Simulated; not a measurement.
# C (Fd-3m): Co_C, q = +1

How does the lattice of C (Fd-3m) respond to Co_C at charge +1, and which states lie at the filling edge? The model is a cell of 128 host atoms with 1 C taken out and 1 Co put in.

Method: plane-wave PAW DFT, PBEsol; relaxation and single points of a defect supercell at fixed charge in a uniform background.

### 1. Set-up

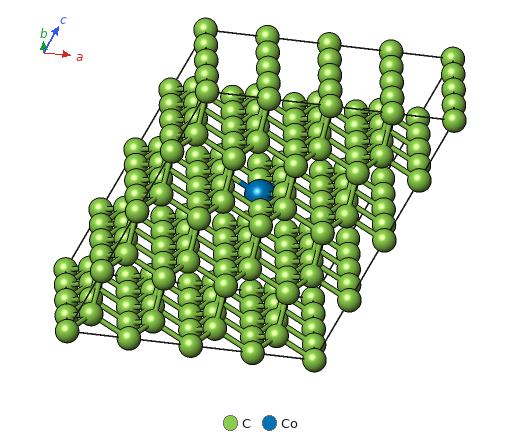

The starting structure, seen from a free direction (carbon green, cobalt blue). Bonds to atoms that aren't drawn are left out. Some periodic images of atoms are drawn too.

The cell holds 128 atoms: 127 C and 1 Co. Cell: a = 10.052 Å, b = 10.052 Å, c = 10.052 Å, α = 60.0°, β = 60.0°, γ = 60.0°. It derives from C (space group Fd-3m). Nearest the centre at fractional (0.500, 0.500, 0.500): Co85 at 0.00 Å, C86 at 1.54 Å, C54 at 1.54 Å, C78 at 1.54 Å, C84 at 1.54 Å, C53 at 2.51 Å, C55 at 2.51 Å, C83 at 2.51 Å. The cell carries charge +1.

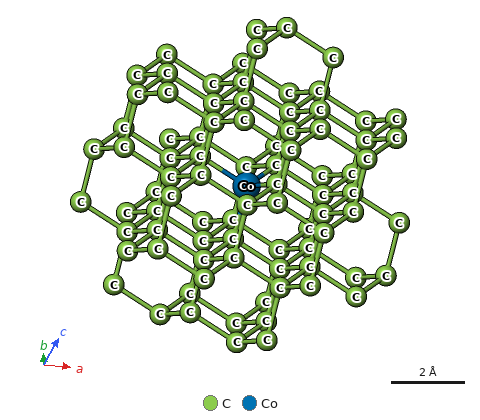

The atoms within 5 Å of the centre.

Screening for the image-charge correction: ε∞ = 5.87, ε0 = 5.87, from a response run on this crystal (DFPT, PBEsol) at that run's own cell.

The cell's shortest repeat is 10.1 Å.

### 2. Relaxation, PBEsol

Random displacements of about 0.05 Å break the site symmetry at the start, so that the relaxation can reach a distorted minimum if there is one. Forces are taken at one point at (¼, ¼, ¼). The cell holds 1 electron fewer than the neutral one, with a uniform background that keeps it neutral on the whole.

The input, qp1.relax/input.yaml:

```yaml
crystal:
  lattice:
    - [0.0, 1.77688093, 1.77688093]
    - [1.77688093, 0.0, 1.77688093]
    - [1.77688093, 1.77688093, 0.0]
  atoms:
    - { symbol: C, position: [0.0, 0.0, 0.0] }
    - { symbol: C, position: [0.25, 0.25, 0.25] }
  supercell: [4, 4, 4]
  defects: [{ substitution: { at: 84, symbol: Co } }]
total_charge: 1
basis:
  ecutwfc: 420
  xc_grid: 2
hamiltonian:
  xc: pbesol
  pseudopotentials: { kind: paw, paw: { folder: soft_1 }, xc_functional: pbe }
kpoints:
  mp_grid: { grid: [1, 1, 1], shift: [0.25, 0.25, 0.25] }
scf:
  occupations: { method: fixed }
  max_iter: 80
output:
  forces: true
  charged_corrections: { epsilon: 5.87, static_epsilon: 5.87 }
relax:
  f_tol: 0.02
  max_steps: 80
  random_displacement: { amplitude: 0.05, seed: 9496 }
checkpoint:
  write: "../qp1.relax.run"
  compress: false
  write_wavefunctions: true
  write_every: 100000
```

Started as:

```console
> dft run input.yaml --threads 4 --pin off --max-ram 15073MiB --backend cpu --events-out ev --progress --plain --runs-dir out
```

Numbers of over 12 decimals in the logs are rounded to 6 here.

The program printed:

```text
[... repeated set-up lines and file paths are left out, and long positions are rounded to six places ...]
Engine: dft, aarch64-unknown-linux-gnu
Pseudopotentials: kind: paw
Pseudopotential: C, paw, valence charge 4, recommended cutoff 420 eV (normal), soft_1/C.paw
Pseudopotential: Co, paw, valence charge 17, recommended cutoff 420 eV (normal), soft_1/Co.paw
Functional definition: PBEsol
  exchange = pbesol_x
  correlation = pbesol_c
Crystal: 128 atoms, lattice volume = 718.100 Å³
Basis set: ecut = 420 eV, 14163 PW (Γ), exchange–correlation on 144×144×144 points (8 copies of the dense FFT grid, shifted against one another)
Bands: 390, of which v1, the nominal top of the filled ones, is band 262 counted from 1 (261 counted from 0)
Symmetry: 1 space group operations
k-points: 1
Non-local potential: C, projectors of the file, l = 0: 2, l = 1: 2, l = 2: 1
Non-local potential: Co, projectors of the file, l = 0: 3, l = 1: 2, l = 2: 3, l = 3: 1
PAW form: soft (Blöchl's): semilocal exchange-correlation on the pseudo side does not see the compensation charge
PAW frozen core: C, regenerated for the run's functional, and the local potential with it (the file was generated under x = pbe(κ = 0.804, μ = 0.219515), c = pbe(β = 0.066725))
PAW frozen core: Co, regenerated for the run's functional, and the local potential with it (the file was generated under x = pbe(κ = 0.804, μ = 0.219515), c = pbe(β = 0.066725))
PAW one-centre angular grid: C, 110 points (default); XC on 64 Gauss nodes
PAW one-centre angular grid: Co, 590 points (default); XC on 64 Gauss nodes
Initial density: superposition of atomic densities (chi_scale 0.1, normalization cell, long waves kept (reshape's long-wave potential 0.37 eV rms))
Initial wavefunctions: pseudopotential atomic-orbital guess
Functional: x = pbesol(κ = 0.804, μ = 0.123457), c = pbesol(β = 0.046)
SCF iter   1: F=—  HF=-36465.560469 eV  |F-HF|=—  |Δ(HF+E_count)|=         —  Δρ=1.78e-1  dr2=2.61e2  ethr=3.10e-3  ⟨swp⟩=5.0  Hψ=1300  notcnv=0  defer=125
preconditioner: auto → Resta (q_TF=auto, 2.589 Å⁻¹)  ε∞=4.4  [insulator: Δε(μ)=0.375 eV  Ē_g=17.102 eV  n_scr=180 (ndim 8)  ℏωp=31.5 eV  f_vac=0.000  ε∞_Penn≈4.4]
SCF iter   2: F=—  HF=-36450.402433 eV  |F-HF|=—  |Δ(HF+E_count)|=    1.52e1  Δρ=2.00e-1  dr2=2.32e2  ethr=3.10e-3  ⟨swp⟩=4.0  Hψ=948  notcnv=0  defer=121
SCF iter   3: F=—  HF=-36424.157346 eV  |F-HF|=—  |Δ(HF+E_count)|=    2.62e1  Δρ=8.82e-2  dr2=4.20e1  ethr=3.10e-3  ⟨swp⟩=4.0  Hψ=932  notcnv=0  defer=124
SCF iter   4: F=—  HF=-36414.560488 eV  |F-HF|=—  |Δ(HF+E_count)|=    9.60e0  Δρ=2.80e-2  dr2=5.61e0  ethr=3.10e-3  ⟨swp⟩=3.0  Hψ=665  notcnv=0  defer=126
SCF iter   5: F=—  HF=-36413.215601 eV  |F-HF|=—  |Δ(HF+E_count)|=    1.34e0  Δρ=1.02e-2  dr2=1.13e0  ethr=1.07e-3  ⟨swp⟩=3.0  Hψ=648  notcnv=0  defer=125
SCF iter   6: F=—  HF=-36413.125235 eV  |F-HF|=—  |Δ(HF+E_count)|=   9.04e-2  Δρ=3.34e-3  dr2=3.84e-2  ethr=2.15e-4  ⟨swp⟩=3.0  Hψ=381  notcnv=0  defer=126
SCF iter   7: F=—  HF=-36413.133813 eV  |F-HF|=—  |Δ(HF+E_count)|=   8.58e-3  Δρ=5.70e-4  dr2=2.70e-3  ethr=7.32e-6  ⟨swp⟩=3.0  Hψ=533  notcnv=0  defer=126
SCF iter   8: F=—  HF=-36413.132928 eV  |F-HF|=—  |Δ(HF+E_count)|=   8.84e-4  Δρ=2.75e-4  dr2=1.04e-3  ethr=5.16e-7  ⟨swp⟩=2.0  Hψ=654  notcnv=0  defer=126
SCF iter   9: F=—  HF=-36413.132810 eV  |F-HF|=—  |Δ(HF+E_count)|=   1.19e-4  Δρ=7.48e-5  dr2=8.31e-5  ethr=1.98e-7  ⟨swp⟩=2.0  Hψ=374  notcnv=0  defer=126
SCF iter  10: F=-36413.132786 eV  HF=-36413.132791 eV  |F-HF|=5.38e-6  |Δ(HF+E_count)|=   1.84e-5  Δρ=3.42e-5  dr2=4.85e-6  ethr=1.91e-9  ⟨swp⟩=3.0  Hψ=1166  notcnv=0
SCF 1 converged in 10 iterations: F = -36413.132786 eV  dr2 = 4.85e-6
  greatest PAW one-centre occupation: 1.004 electrons in one spin orbital (limit 2), on the Co atom at site 84 (counted from 0), in its partial waves of l = 1
relax step   1: F+E_penalty+E_count = -36413.13278594 eV  Δ(F+E_penalty+E_count) = +0.000e0 eV  max|allowed force component| = 8.705e0 eV/Å  Δτ_max = 0.0000 Å  (10 SCF iters, dr2 threshold 1.00e-5 eV, accepted)
[... the SCF cycles and remarks between the steps are left out from here to the last step ...]
relax step   2: F+E_penalty+E_count = -36422.34527086 eV  Δ(F+E_penalty+E_count) = -9.212e0 eV  max|allowed force component| = 4.132e0 eV/Å  Δτ_max = 0.1028 Å  (6 SCF iters, dr2 threshold 1.00e-4 eV, accepted)
relax step   3: F+E_penalty+E_count = -36425.07392055 eV  Δ(F+E_penalty+E_count) = -2.729e0 eV  max|allowed force component| = 1.039e0 eV/Å  Δτ_max = 0.1107 Å  (6 SCF iters, dr2 threshold 1.00e-4 eV, accepted)
relax step   4: F+E_penalty+E_count = -36424.80507325 eV  Δ(F+E_penalty+E_count) = +2.688e-1 eV  max|allowed force component| = 3.194e0 eV/Å  Δτ_max = 0.1551 Å  (7 SCF iters, dr2 threshold 6.82e-5 eV, rejected (line search))
relax step   5: F+E_penalty+E_count = -36425.18098784 eV  Δ(F+E_penalty+E_count) = -1.071e-1 eV  max|allowed force component| = 9.422e-2 eV/Å  Δτ_max = 0.0393 Å  (9 SCF iters, accepted)
relax step   6: F+E_penalty+E_count = -36425.18308317 eV  Δ(F+E_penalty+E_count) = -2.095e-3 eV  max|allowed force component| = 7.270e-2 eV/Å  Δτ_max = 0.0083 Å  (6 SCF iters, dr2 threshold 5.55e-7 eV, accepted)
relax step   7: F+E_penalty+E_count = -36425.18332796 eV  Δ(F+E_penalty+E_count) = -2.448e-4 eV  max|allowed force component| = 4.310e-2 eV/Å  Δτ_max = 0.0050 Å  (6 SCF iters, accepted)
relax step   8: F+E_penalty+E_count = -36425.18373317 eV  Δ(F+E_penalty+E_count) = -4.052e-4 eV  max|allowed force component| = 3.196e-3 eV/Å  Δτ_max = 0.0021 Å  (5 SCF iters, dr2 threshold 6.53e-7 eV, accepted)
iter 1 solved again at ethr=1.16e-11 eV; its pass at ethr=3.10e-3 eV (dr2=6.10e-8 eV) is discarded
SCF iter   1: F=—  HF=-36425.183723 eV  |F-HF|=—  |Δ(HF+E_count)|=         —  Δρ=3.70e-6  dr2=6.04e-8  ethr=1.16e-11  ⟨swp⟩=1.0  Hψ=872  notcnv=0  defer=119
SCF iter   2: F=-36425.183733 eV  HF=-36425.183733 eV  |F-HF|=4.07e-8  |Δ(HF+E_count)|=   1.02e-5  Δρ=3.29e-6  dr2=5.36e-8  ethr=1.15e-11  ⟨swp⟩=4.0  Hψ=948  notcnv=0
SCF 9 converged in 2 iterations: F = -36425.183733 eV  dr2 = 5.36e-8
relax step   9: F+E_penalty+E_count = -36425.18373315 eV  Δ(F+E_penalty+E_count) = +1.721e-8 eV  max|allowed force component| = 3.194e-3 eV/Å  Δτ_max = 0.0000 Å  (2 SCF iters, accepted)
NSCF: frozen V_eff on 1 k-points
the band table was solved once a step of the walk had ended and its energy, with any forces and stress, was formed, with the checks that follow a solve (1784 applications of the Hamiltonian). They found nothing against the state; [...]
SCF converged after 2 iterations
Free energy (F): -36425.183733 eV
Harris-Foulkes:  -36425.183733 eV  (|F-HF|=4.07e-8)
Internal energy: -36425.183733 eV  (E = F + TS)
E sigma→0 (E₀):  -36425.183733 eV
Fermi energy:    13.374242 eV
--- Per-component energies (eV) ---
  E_band       = 2011.314971
  E_kinetic    = 11736.517767
  E_local      = -11125.190730  (includes V_loc(G=0)·N_el)
  E_nonlocal   = 3364.641058
  E_hartree    = 3588.426269
  E_xc         = -6115.163151
  E_vxc        = -7580.791794  (∫ρ·V_xc dr)
  E_paw        = -13749.495218  (= ΣΔE_a)
  E_vpaw       = -1560.699924  (= ΣTr[D̂ρ^β])
  E_aug_tail   = 0.002588  (compensation charges beyond the density's cutoff)
  E_ewald      = -24127.790497
  E_core_change = 2.868181  (= ΣΔE_core)
  E_smearing   = -0.000000  (= −TS)
  E_closure    = -0.000000  (closes the sum)
  E_deformation_potential = 22.069099  (in the stress; not in F)
  Σ components = -36425.183733   (vs F -36425.183733, Δ=0.00e0)
--- Forces (eV/Å), atoms counted from 1 ---
  atom   1  C      0.00003781    -0.00022812    -0.00022099
  atom   2  C      0.00003434     0.00033932     0.00005485
  [... 50 atoms left out ...]
  atom  53  C      0.00003796     0.00014157    -0.00037720
  atom  54  C      0.00009146     0.00053147     0.00076375
  atom  55  C      0.00136455    -0.00074443     0.00003029
  [... 5 atoms left out ...]
  atom  61  C      0.00165130     0.00039995    -0.00075495
  [... 16 atoms left out ...]
  atom  78  C      0.00018883     0.00080837    -0.00042226
  atom  79  C     -0.00035347     0.00042091    -0.00015215
  [... 4 atoms left out ...]
  atom  84  C      0.00050455     0.00037579    -0.00026281
  atom  85  Co     0.00041050     0.00103832    -0.00035789
  atom  86  C      0.00057947     0.00023704     0.00001879
  atom  87  C      0.00040270    -0.00065320     0.00068283
  [... 41 atoms left out ...]
  max |Σ_I F_I| component: 1.43e-4 eV/Å
--- Charged-cell corrections in eV (Makov–Payne, q = +1.000 e, ε = 5.870) ---
  F (periodic)     = -36425.183733  (uncorrected; the corrections below are reported, never added to it)
  E_corr1          = +0.395605  (monopole, q²α_M/2εL)
  F Makov-Payne    = -36424.788128  (F + E_corr1; no measured alignment; for a localised charge, not one spread in a band: unchecked)
  no potential alignment in this run, which stands beside a crystal: run the host's input off dft write-host-input, and read the two finished runs by dft place-levels (neither reads a slab, a wire or a sheet, whose cell leaves a vacuum)
--- Band table (eV) ---
  k-point 0: bands = ["-81.0293", "-44.5696", "-44.5694", "-44.5648", [... 382 left out ...] "24.5548", "24.5548", "24.6887", "24.6887"]
--- Relaxed structure (9 steps of the walk, 8 accepted, 0 SCFs on fresh bases) ---
  F+E_penalty+E_count = -36425.18373315 eV   max|allowed force component| = 3.194e-3 eV/Å
  atoms:
    - { symbol: C, position: [0.000147, 0.000322, -3.669417030111548e-5] }
    - { symbol: C, position: [0.062667, 0.062846, 0.062484] }
    [... 50 atoms left out ...]
    - { symbol: C, position: [0.247081, 0.500443, 0.500083] }
    - { symbol: C, position: [0.288184, 0.571173, 0.570815] }
    - { symbol: C, position: [0.247554, 0.500251, 0.752881] }
    [... 5 atoms left out ...]
    - { symbol: C, position: [0.247553, 0.753240, 0.499891] }
    [... 16 atoms left out ...]
    - { symbol: C, position: [0.570998, 0.288367, 0.570811] }
    - { symbol: C, position: [0.500079, 0.247727, 0.752883] }
    [... 4 atoms left out ...]
    - { symbol: C, position: [0.570999, 0.571173, 0.288001] }
    - { symbol: Co, position: [0.499555, 0.499739, 0.499370] }
    - { symbol: C, position: [0.570263, 0.570436, 0.570077] }
    - { symbol: C, position: [0.500295, 0.500465, 0.752537] }
    [... 41 atoms left out ...]
```

Run time: 2.5 min. Hardware: 4 threads of Arm Neoverse V1, shared host; peak memory 1.9 GiB; 9.2 min of CPU time.

The steps of the relaxation:

| step | energy less that of the first step (eV) | largest force component (eV/Å) |
| --- | --- | --- |
| 1 | 0.0000 | 8.7048 |
| 2 | -9.2125 | 4.1321 |
| 3 | -11.9411 | 1.0390 |
| 4 | -11.6723 | 3.1940 |
| 5 | -12.0482 | 0.0942 |
| 6 | -12.0503 | 0.0727 |
| 7 | -12.0505 | 0.0431 |
| 8 | -12.0509 | 0.0032 |
| 9 | -12.0509 | 0.0032 |

Relaxation step 4 was tried and not accepted.

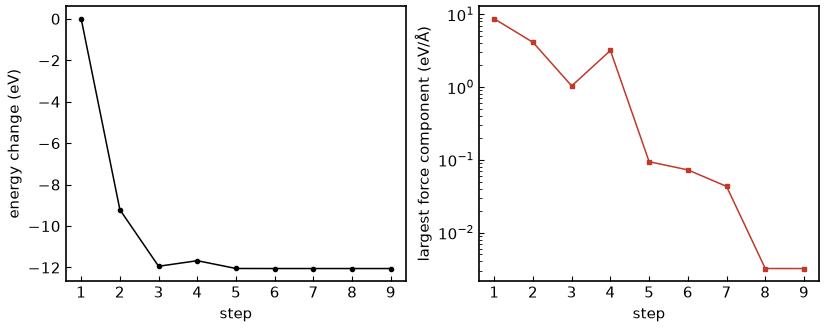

Energy and largest force along the relaxation.

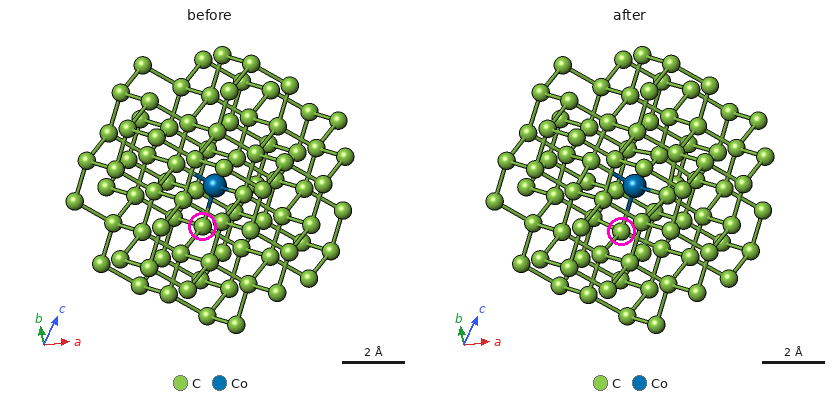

Before and after: the atoms that start within 5 Å of the centre. C84, which moves most, is ringed if it is among them.

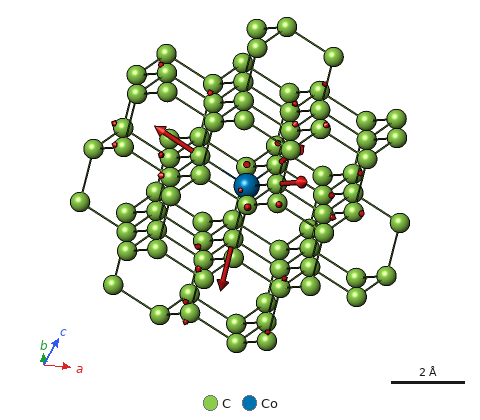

Displacements in the relaxation from the typed sites near the centre, exaggerated, the mean shift taken out; the longest in the cell stands for 0.20 Å.

The atoms that moved most (Å, from the sites as typed, ahead of the random displacement, the mean shift of all atoms taken out):

| atom | dx | dy | dz | length |
| --- | --- | --- | --- | --- |
| C84 | -0.115 | -0.115 | 0.118 | 0.201 |
| C54 | 0.118 | -0.115 | -0.115 | 0.201 |
| C78 | -0.115 | 0.118 | -0.115 | 0.201 |
| C86 | 0.108 | 0.108 | 0.108 | 0.187 |
| C77 | -0.021 | 0.001 | -0.021 | 0.030 |
| C83 | -0.021 | -0.021 | 0.001 | 0.030 |
| C53 | 0.001 | -0.021 | -0.021 | 0.030 |
| C109 | -0.019 | 0.020 | 0.002 | 0.028 |

The largest force component ends at 0.0032 eV/Å, within the tolerance of 0.02 eV/Å. The energy fell by 12.05 eV, counted from the randomly displaced start.

Neighbours of Co85 at the end:

| atom | distance (Å) |
| --- | --- |
| C84 | 1.735 |
| C54 | 1.735 |
| C78 | 1.735 |
| C86 | 1.741 |
| C83 | 2.531 |
| C53 | 2.531 |
| C77 | 2.531 |
| C91 | 2.541 |
| C61 | 2.541 |
| C115 | 2.541 |
| C55 | 2.541 |
| C79 | 2.541 |
| C109 | 2.541 |
| C93 | 2.552 |
| C117 | 2.552 |
| C87 | 2.552 |

[end of part 1 of 2]

[Logs are printed without paths, hosts, clocks, repeated set-up lines and the standing remarks that a program may print on its own settings, such as how far it seeks lower states.]

[Hosts, paths, dates, database ids (printed as entryN), source tags and the programs' standing remarks are cut or masked in the printed files.]

[A defect's name tells the site on which it was built; relaxed atoms can leave that site.]

[For some hosts the program warned that the k-mesh of the response run may be too coarse for force constants and the static dielectric constant; such warnings are not shown here.]
